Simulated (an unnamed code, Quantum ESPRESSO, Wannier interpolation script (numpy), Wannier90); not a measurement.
# Spin Hall response of SbAs, part 2 of 2

Wanted: a Wannier model of SbAs with spin–orbit coupling and its spin Hall conductivity.

unnamed code; PBE, plane waves, spinors with spin–orbit coupling; Wannier interpolation.

So far. Step 2 (Self-consistent run): The run, held to time reversal, converged; its Fermi energy lies at 9.84 eV on this program's zero. Step 3 (The Wannier set): The run wrote the overlaps, projections and energies for the next step.

## (4) Berry-phase sums

Level of this step: Wannier interpolation of PBE plane-wave DFT on spinors with spin-orbit coupling, PAW potentials; rigid bands, intrinsic parts (Wannier interpolation script (numpy)).

The spin Berry curvature peaks sharply where spin–orbit coupling splits states near the Fermi energy, so the sum is repeated on finer meshes, and a temperature smooths the occupation step.

A script picks the subspace from the projections, lowers the spread by a short descent, and takes spin and orbital operators from the orthonormalised projections. Pairs of states closer than 0.02 eV are damped in the spin and orbital sums (the key broadening serves the optics alone). Meshes are rounded to multiples of the Wannier mesh, and the results are averaged over the point group, which imposes its zeros and equalities. The tops of the windows are set anew from the energies on the Wannier mesh. 

File berry.in:

```
seed = w
model = projections
fermi_energy = 9.84459
temperature = 100
threads = 2
electrons = 10
meshes = 28 28 28  64 64 64  92 92 92
reduce_mesh = true
outer_window = -3.82 18.17
frozen_window = -3.82 10.93
subspace_iterations = 15
spread_steps = 150
start = atomic
broadening = 0.2
plane = -0.0 -0.5 -0.5  0 1 0  0 0 1
plane_points = 61
node_window = 0.2
node_mesh = 14
bands_file = bands.tsv
path = 0 0 0  -0.5 -0.5 -0.5  -0.23314036 -0.76685964 -0.5  0.23314036 -0.5 -0.23314036  -0 -0.5 -0  0 0 0
check_window = 1.08
```

Started as:

```console
python berry.py berry.in
```

Output:

```text
Wannier interpolation of Berry-phase quantities

 bands 50, functions 16, k-points 64 (4 4 4), neighbours 8
 states in the outer window: 18 to 28; frozen: 10 to 14
 subspace: Omega_I = 22.5256 A^2 after 15 iterations; least singular value of the projections 5.02e-01; spread descent 82 steps; share on the trial orbitals 0.9982
 total spread 28.1972 A^2
   n      centre (A)                     spread (A^2)
   1    0.0000   -0.5543    2.9691     1.7185
   2    0.0000   -0.5543    2.9691     1.7185
   3    0.0000   -0.0433    1.8814     1.7345
   4    0.0000   -0.0433    1.8814     1.7345
   5    0.0000   -0.0742    2.6259     2.5003
   6    0.0000   -0.0742    2.6259     2.5003
[...]
sums are averaged over 12 operations of the point group (6 with time reversal)
 Fermi level of the model for 10 electrons at 100 K: 9.9157 eV (+71 meV from the typed one)

 bands on the path within 1.08 eV of the Fermi level: miss against the run's own, r.m.s. 32.8 meV, largest 160 meV (358 levels)
 model ready after 6 s

 anomalous Hall conductivity at the Fermi level (S/cm)
   mesh            T = 0: yz          zx          xy    |  T: yz          zx          xy       seconds   points summed
   28   28   28          0.0         0.0         0.0  |         0.0         0.0         0.0       4.2     21952
   64   64   64          0.0         0.0         0.0  |         0.0         0.0         0.0       5.1     26688
   92   92   92          0.0         0.0         0.0  |         0.0         0.0         0.0      13.9     73984
 mesh 28 28 28: spin Hall z:xy x:yz y:zx     581.3     231.0      81.2; orbital    -274.4    -577.2      76.2; Nernst   0.000   0.000   0.000
 mesh 64 64 64: spin Hall z:xy x:yz y:zx     562.4     291.1      86.9; orbital    -278.7    -557.6      74.2; Nernst   0.000   0.000   0.000
 mesh 92 92 92: spin Hall z:xy x:yz y:zx     584.0     285.5      88.4; orbital    -275.0    -560.8      74.4; Nernst   0.000   0.000   0.000
 largest part removed by the averaging on the shifted mesh 28 28 28 (noise of model and mesh): ahc 69, shc 80, ohc 29

 at the Fermi level, T = 100 K: states below 10.000, density of states 0.288 /eV a cell
[...]
plasma energies xx yy zz (eV):    2.530    2.530    2.401
[...]
spin Hall conductivity ((hbar/e) S/cm); rows current, columns field
   x        -8.9        0.0        0.0
             0.0        8.9      285.5
             0.0      -88.4        0.0
   y         0.0        8.9     -285.5
             8.9        0.0        0.0
            88.4        0.0        0.0
   z         0.0      584.0        0.0
          -584.0        0.0        0.0
             0.0        0.0        0.0
 orbital (atom-centred) Hall conductivity ((hbar/e) S/cm); rows current, columns field
   x       179.6        0.0        0.0
             0.0     -179.6     -560.8
             0.0      -74.4        0.0
   y         0.0     -179.6      560.8
          -179.6        0.0        0.0
            74.4        0.0        0.0
   z         0.0     -275.0        0.0
           275.0        0.0        0.0
             0.0        0.0        0.0
 Berry curvature dipole D_ab:   0.0000   1.0504   0.0000  -1.0504   0.0000   0.0000   0.0000   0.0000   0.0000

[...]
curvature map on 61 x 61 points: largest |Omega| x y z (A^2)       56.1       66.1       31.9

 touching points of neighbouring bands within 0.2 eV: 22 found (1 s; the search isn't exhaustive)
    k (fractional)              lower band  E-EF (eV)  Chern number
   0.2322   0.2322   0.3605        9       0.071 line or unresolved
   0.2223   0.3425   0.2238        9      -0.032 line or unresolved
   0.3431   0.2227   0.2242        9      -0.028 line or unresolved
  -0.3432  -0.2227  -0.2243        9      -0.027 line or unresolved
  -0.2223  -0.3425  -0.2239        9      -0.032 line or unresolved
   0.1362   0.3846   0.1362       11       0.127 line or unresolved
   0.3846   0.1361   0.1362       11       0.127 line or unresolved
   0.0917   0.0917   0.4148       11      -0.040 line or unresolved
  -0.4878  -0.0903  -0.0445       11      -0.019 line or unresolved
  -0.0903  -0.4879  -0.0444       11      -0.019 line or unresolved
  -0.0835  -0.0375  -0.4858       11      -0.033 line or unresolved
  -0.4875  -0.0393  -0.0847       11      -0.032 line or unresolved
  -0.0393  -0.4875  -0.0847       11      -0.032 line or unresolved
  -0.0374  -0.0835  -0.4859       11      -0.033 line or unresolved
  -0.4963   0.0107   0.0568       11      -0.128 line or unresolved
   0.0107  -0.4963   0.0568       11      -0.127 line or unresolved
   0.0374   0.0835   0.4859       11      -0.033 line or unresolved
   0.0835   0.0375   0.4858       11      -0.033 line or unresolved
   0.0903   0.4879   0.0444       11      -0.019 line or unresolved
   0.4879   0.0903   0.0445       11      -0.019 line or unresolved
   0.1448   0.3837   0.1529       10       0.137       -1
   0.3837   0.1448   0.1529       10       0.137       +1

 done after 31 s
```

It took 31 s on 2 threads of Arm Neoverse V2, shared host; peak memory 0.15 GiB.

Counting electrons on the dense mesh moves the Fermi energy by +71 meV from the typed one; the mesh and smearing of the self-consistent run and the miss of the model all enter. All sums of the script use the moved value.

The model follows the run's bands within 1.08 eV of the Fermi energy to 33 meV r.m.s. and 160 meV at worst, inside the 50 and 400 meV that were set as limits.

Wannier model against the run's bands. The electronic bands at the labelled points (eV, zero at the Fermi level of the self-consistent run; # counts the bands kept):

```
point     #5     #6     #7     #8     #9    #10   #11   #12
    Γ  -1.80  -1.80  -1.58  -1.58   2.14   2.14  2.92  2.92
    T  -1.28  -1.28  -0.56  -0.56   0.58   0.58  0.94  0.94
   H2  -4.84  -4.75  -1.04  -1.03   1.05   1.11  5.20  5.29
   H0  -4.83  -4.75  -1.04  -1.03   1.05   1.11  5.20  5.29
    L  -2.24  -2.24  -0.43  -0.43  -0.12  -0.12  0.54  0.54
    Γ  -1.80  -1.80  -1.58  -1.58   2.14   2.14  2.92  2.92
```

The same for DFT:

```
point     #5     #6     #7     #8     #9    #10   #11   #12
    Γ  -1.80  -1.80  -1.58  -1.58   1.85   1.85  2.77  2.77
    T  -1.28  -1.28  -0.56  -0.56   0.58   0.58  0.94  0.94
   H2  -4.83  -4.75  -1.03  -1.02   1.05   1.07  4.70  4.80
   H0  -4.83  -4.75  -1.03  -1.02   1.05   1.07  4.70  4.80
    L  -2.24  -2.24  -0.43  -0.43  -0.12  -0.12  0.54  0.54
    Γ  -1.80  -1.80  -1.58  -1.58   1.85   1.85  2.77  2.77
```

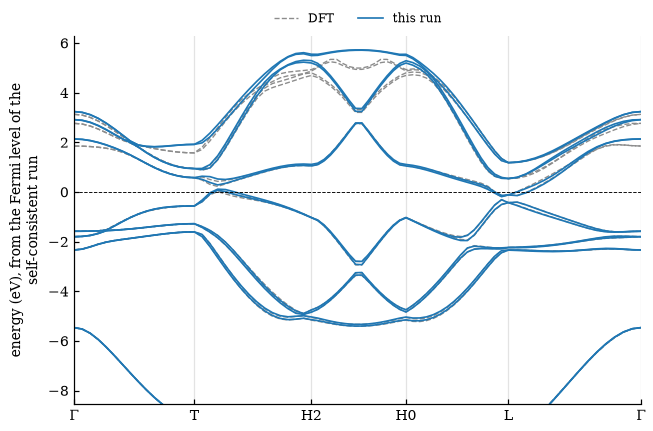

Electronic bands along the path; dashed: DFT.

On the meshes from coarse to fine the spin Hall component z:xy at 100 K reads 581, 562 and 584 (hbar/e) S/cm. The last step changes it by about 4 %.

T = 100 K, mesh [92, 92, 92]; the frozen window ends at +1.1 eV, and values beyond are untested. Spin Hall conductivity against shift of the Fermi energy, zero at the neutral filling; values in (hbar/e) S/cm:

```
shift of the Fermi energy (eV)  z:xy  x:yz   y:zx
                         -1.50   101   100  -40.5
                         -1.25  60.4  13.6   52.1
                         -1.00   116   3.4    6.7
                         -0.75   154  22.2  -34.4
                         -0.50   161   128  -17.8
                         -0.25   186   126   22.1
                          0.00   584   286   88.4
                          0.25  1041   444    104
                          0.50   576   314   -192
                          0.75   580   319   -213
                          1.00   446   342  -34.1
                          1.25  63.3   364    147
                          1.50  -322   303    110
```

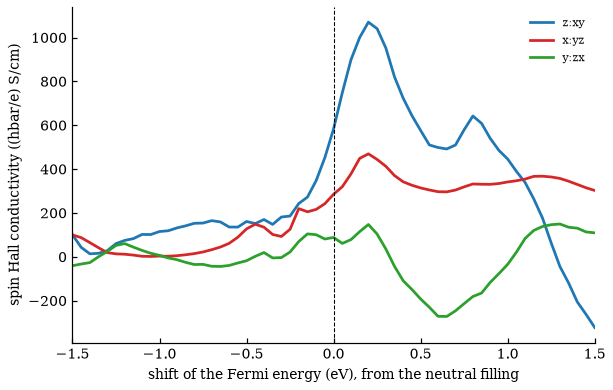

Spin Hall conductivity, plotted against shift of the Fermi energy.

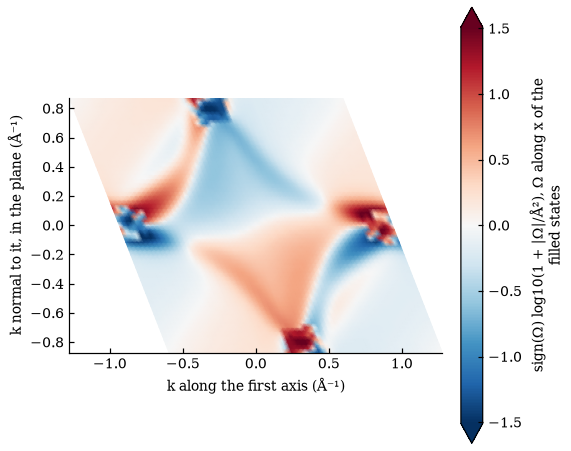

Sign(Ω) log10(1 + |Ω|/Å²), Ω along x of the filled states over k along [0.0, 1.0, 0.0] and k along [0.0, 0.0, 1.0].

Touching points found near the Fermi energy:

```
     k1       k2       k3  lower band of the model  E - EF (eV)  Chern number (0: line or unresolved)
 0.2322   0.2322   0.3605                        9        0.071                                     0
 0.2223   0.3425   0.2238                        9       -0.032                                     0
 0.3431   0.2227   0.2242                        9       -0.028                                     0
-0.3432  -0.2227  -0.2243                        9       -0.027                                     0
-0.2223  -0.3425  -0.2239                        9       -0.032                                     0
 0.1362   0.3846   0.1362                       11        0.127                                     0
 0.3846   0.1361   0.1362                       11        0.127                                     0
 0.0917   0.0917   0.4148                       11        -0.04                                     0
-0.4878  -0.0903  -0.0445                       11       -0.019                                     0
-0.0903  -0.4879  -0.0444                       11       -0.019                                     0
-0.0835  -0.0375  -0.4858                       11       -0.033                                     0
-0.4875  -0.0393  -0.0847                       11       -0.032                                     0
-0.0393  -0.4875  -0.0847                       11       -0.032                                     0
-0.0374  -0.0835  -0.4859                       11       -0.033                                     0
-0.4963   0.0107   0.0568                       11       -0.128                                     0
 0.0107  -0.4963   0.0568                       11       -0.127                                     0
 0.0374   0.0835   0.4859                       11       -0.033                                     0
 0.0835   0.0375   0.4858                       11       -0.033                                     0
 0.0903   0.4879   0.0444                       11       -0.019                                     0
 0.4879   0.0903   0.0445                       11       -0.019                                     0
 0.1448   0.3837   0.1529                       10        0.137                                    -1
 0.3837   0.1448   0.1529                       10        0.137                                     1
```

Lorentzian half width 0.2 eV; sound only where both levels lie in the frozen window. The interband conductivity by photon energy:

```
photon energy (eV)  Re xx = Re yy (S/cm)  Re zz (S/cm)
             0.000                  2130          1342
             0.500                  4496          1989
             1.000                  7348          3114
             1.500                  8913          4917
             2.000                  9402          8019
             2.500                  8909         12192
             3.000                  6477          8335
             3.500                  5001          6074
             4.000                  3841          4325
             4.500                  3164          3120
             5.000                  2635          2403
             5.500                  2262          1885
             6.000                  1982          1548
```

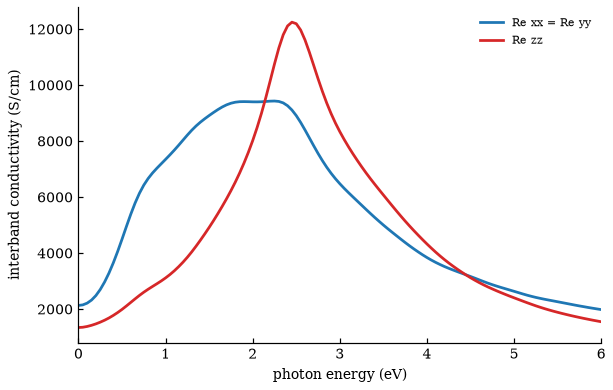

Interband conductivity against photon energy.

## (5) A variant

One choice of the model is changed to see whether the results hang on it: a higher frozen window.

File berry.in:

```
seed = w
model = projections
fermi_energy = 9.84459
temperature = 100
threads = 2
electrons = 10
meshes = 28 28 28  64 64 64
reduce_mesh = true
outer_window = -3.82 18.17
subspace_iterations = 15
spread_steps = 150
start = atomic
broadening = 0.2
frozen_window = -3.82 10.98
bands_file = bands.tsv
path = 0 0 0  -0.5 -0.5 -0.5  -0.23314036 -0.76685964 -0.5  0.23314036 -0.5 -0.23314036  -0 -0.5 -0  0 0 0
check_window = 1.08
```

Started as:

```console
python berry.py berry.in
```

Output:

```text
Wannier interpolation of Berry-phase quantities

 bands 50, functions 16, k-points 64 (4 4 4), neighbours 8
 states in the outer window: 18 to 28; frozen: 10 to 14
 subspace: Omega_I = 22.5403 A^2 after 15 iterations; least singular value of the projections 5.02e-01; spread descent 83 steps; share on the trial orbitals 0.9982
 total spread 28.2125 A^2
   n      centre (A)                     spread (A^2)
   1    0.0000   -0.0444    1.8839     1.7348
   2    0.0000   -0.0444    1.8839     1.7348
   3    0.0000   -0.5537    2.9716     1.7192
   4    0.0000   -0.5537    2.9716     1.7192
   5    0.0000   -0.0730    2.6280     2.5024
   6    0.0000   -0.0730    2.6280     2.5024
[...]
sums are averaged over 12 operations of the point group (6 with time reversal)
 Fermi level of the model for 10 electrons at 100 K: 9.9198 eV (+75 meV from the typed one)

 bands on the path within 1.08 eV of the Fermi level: miss against the run's own, r.m.s. 33.2 meV, largest 162 meV (364 levels)
 model ready after 2 s

 anomalous Hall conductivity at the Fermi level (S/cm)
   mesh            T = 0: yz          zx          xy    |  T: yz          zx          xy       seconds   points summed
   28   28   28          0.0         0.0         0.0  |         0.0         0.0         0.0       4.2     21952
   64   64   64          0.0         0.0         0.0  |         0.0         0.0         0.0       5.1     26688
 mesh 28 28 28: spin Hall z:xy x:yz y:zx     612.5     234.4      81.5; orbital    -268.9    -578.4      75.0; Nernst   0.000   0.000   0.000
 mesh 64 64 64: spin Hall z:xy x:yz y:zx     591.8     307.3      83.3; orbital    -276.0    -551.9      71.6; Nernst   0.000   0.000   0.000
 largest part removed by the averaging on the shifted mesh 28 28 28 (noise of model and mesh): ahc 65, shc 76, ohc 33

 at the Fermi level, T = 100 K: states below 10.001, density of states 0.290 /eV a cell
[...]
plasma energies xx yy zz (eV):    2.509    2.509    2.427
[...]
spin Hall conductivity ((hbar/e) S/cm); rows current, columns field
   x       -20.8        0.0        0.0
             0.0       20.8      307.3
             0.0      -83.3        0.0
   y         0.0       20.8     -307.3
            20.8        0.0        0.0
            83.3        0.0        0.0
   z         0.0      591.8        0.0
          -591.8        0.0        0.0
             0.0        0.0        0.0
 orbital (atom-centred) Hall conductivity ((hbar/e) S/cm); rows current, columns field
   x       176.2        0.0        0.0
             0.0     -176.2     -551.9
             0.0      -71.6        0.0
   y         0.0     -176.2      551.9
          -176.2        0.0        0.0
            71.6        0.0        0.0
   z         0.0     -276.0        0.0
           276.0        0.0        0.0
             0.0        0.0        0.0
 Berry curvature dipole D_ab:   0.0000  -0.0090   0.0000   0.0090   0.0000   0.0000   0.0000   0.0000   0.0000

[...]
done after 11 s
```

Run time: 12 s. Hardware: 2 threads; peak memory 0.15 GiB.

Read from the output:

- gauge-invariant spread: 22.54 Å²
- miss along the path near the Fermi energy, r.m.s.: 0.03323 eV
- miss along the path near the Fermi energy, largest: 0.1623 eV
- total spread: 28.21 Å²

On the same mesh the spin Hall value goes from 562 to 592 (hbar/e) S/cm, a change of 5.3 %.

## (6) A variant

One choice of the model is changed to see whether the results hang on it: neither subspace iterations nor spread descent (projections alone).

Edit berry.in of step 5 so:

```diff
@@ -9,7 +9,7 @@
 outer_window = -3.82 18.17
-subspace_iterations = 15
-spread_steps = 150
+frozen_window = -3.82 10.93
 start = atomic
 broadening = 0.2
-frozen_window = -3.82 10.98
+spread_steps = 0
+subspace_iterations = 0
 bands_file = bands.tsv
```

Started as:

```console
python berry.py berry.in
```

Output:

```text
Wannier interpolation of Berry-phase quantities

 bands 50, functions 16, k-points 64 (4 4 4), neighbours 8
 states in the outer window: 18 to 28; frozen: 10 to 14
 subspace: Omega_I = 22.6669 A^2 [...]; least singular value of the projections 5.03e-01; [...]; share on the trial orbitals 0.9990
 total spread 34.2865 A^2
   n      centre (A)                     spread (A^2)
   1    0.0000    0.0000    2.5258     1.7070
   2    0.0000    0.0000    2.5258     1.7070
   3    0.0000    0.0000    2.5878     2.5166
   4    0.0000    0.0000    2.5878     2.5166
   5    0.0000   -0.0578    2.6181     2.5580
   6    0.0000   -0.0578    2.6181     2.5580
[...]
sums are averaged over 12 operations of the point group (6 with time reversal)
 Fermi level of the model for 10 electrons at 100 K: 9.9365 eV (+92 meV from the typed one)

 bands on the path within 1.08 eV of the Fermi level: miss against the run's own, r.m.s. 33.0 meV, largest 152 meV (362 levels)
 model ready after 1 s

 anomalous Hall conductivity at the Fermi level (S/cm)
   mesh            T = 0: yz          zx          xy    |  T: yz          zx          xy       seconds   points summed
   28   28   28          0.0         0.0         0.0  |         0.0         0.0         0.0       4.2     21952
   64   64   64          0.0         0.0         0.0  |         0.0         0.0         0.0       5.1     26688
 mesh 28 28 28: spin Hall z:xy x:yz y:zx     849.9     252.1     100.0; orbital    -264.7    -495.7      24.1; Nernst   0.000   0.000   0.000
 mesh 64 64 64: spin Hall z:xy x:yz y:zx     731.6     278.0      59.2; orbital    -271.2    -518.7      18.2; Nernst   0.000   0.000   0.000
 largest part removed by the averaging on the shifted mesh 28 28 28 (noise of model and mesh): ahc 81, shc 137, ohc 11

 at the Fermi level, T = 100 K: states below 10.001, density of states 0.256 /eV a cell
[...]
plasma energies xx yy zz (eV):    2.358    2.358    2.474
[...]
spin Hall conductivity ((hbar/e) S/cm); rows current, columns field
   x        -3.9        0.0        0.0
             0.0        3.9      278.0
             0.0      -59.2        0.0
   y         0.0        3.9     -278.0
             3.9        0.0        0.0
            59.2        0.0        0.0
   z         0.0      731.6        0.0
          -731.6        0.0        0.0
             0.0        0.0        0.0
 orbital (atom-centred) Hall conductivity ((hbar/e) S/cm); rows current, columns field
   x       149.2        0.0        0.0
             0.0     -149.2     -518.7
             0.0      -18.2        0.0
   y         0.0     -149.2      518.7
          -149.2        0.0        0.0
            18.2        0.0        0.0
   z         0.0     -271.2        0.0
           271.2        0.0        0.0
             0.0        0.0        0.0
 Berry curvature dipole D_ab:   0.0000  -0.1784   0.0000   0.1784   0.0000   0.0000   0.0000   0.0000   0.0000

[...]
done after 10 s
```

The job ended after 10 s (2 threads; peak memory 0.15 GiB).

This step gave:

```
gauge-invariant spread                             : 22.67 Å²
miss along the path near the Fermi energy, r.m.s.  : 0.03300 eV
miss along the path near the Fermi energy, largest : 0.1523 eV
total spread                                       : 34.29 Å²
```

On the same mesh the spin Hall value goes from 562 to 732 (hbar/e) S/cm, a change of 30 %, so this choice matters.

## (7) By hand

The volume an atom is 26.60 Å³, and its cube root, d = 2.99 Å, serves as a length scale. One conductance quantum over that length gives (e²/h)/d = 3.874×10⁻⁵ S / 2.99×10⁻⁸ cm = 1296 S/cm. The computed 584 (ħ/e) × S/cm is 0.45 of that. For a sample with a resistivity of 50 μΩ cm (σ = 2×10⁴ S/cm, a value assumed for the example) the spin Hall angle, θ = (2e/ħ) σ_s/σ, would be 2 × 584/20000 = 5.8 %; authors who leave out the factor 2 quote half of that.

## (8) Results

```
spin Hall conductivity z:xy (spin:current,field) at 100 K                       : 584 (hbar/e) S/cm
orbital Hall conductivity z:xy at 100 K, atom-centred L of all projected shells : -275 (hbar/e) S/cm
Wannier functions                                                               : 16, miss along the path 33 meV r.m.s. near the Fermi energy
```

**Reading.** The spin Hall conductivity z:xy is 584 (hbar/e) S/cm, a sizeable value. Within ±0.9 eV this spin Hall component is largest in size, about 1070, with the Fermi energy shifted by 0.20 eV; away from zero shift the mesh wasn't checked. The curvature on the map reaches about 56 Å². The search found 2 touching points with a Chern number within 0.2 eV of the Fermi energy; their charges sum to +0. Only the intrinsic part is computed; wherever there are carriers, scattering adds side-jump and skew parts of either sign. The cell comes from a database of computed structures and need not be a phase that has been made.

[Logs and program files are shortened in this print: banners, set-up blocks, solver, clock and traceback lines can be left out without a mark of their own.]

[Logs are printed without paths, hosts, clocks, repeated set-up lines and the standing remarks that a program may print on its own settings, such as how far it seeks lower states.]

[Hosts, paths, dates, database ids (printed as entryN), source tags and the programs' standing remarks are cut or masked in the printed files.]

[Where a cell is said to come from a database of computed structures, the database is the Materials Project.]

[Lattice constants of own cells that a recipe calls measured were typed without a cited source.]

[This study's Quantum ESPRESSO runs used version 7.5.]
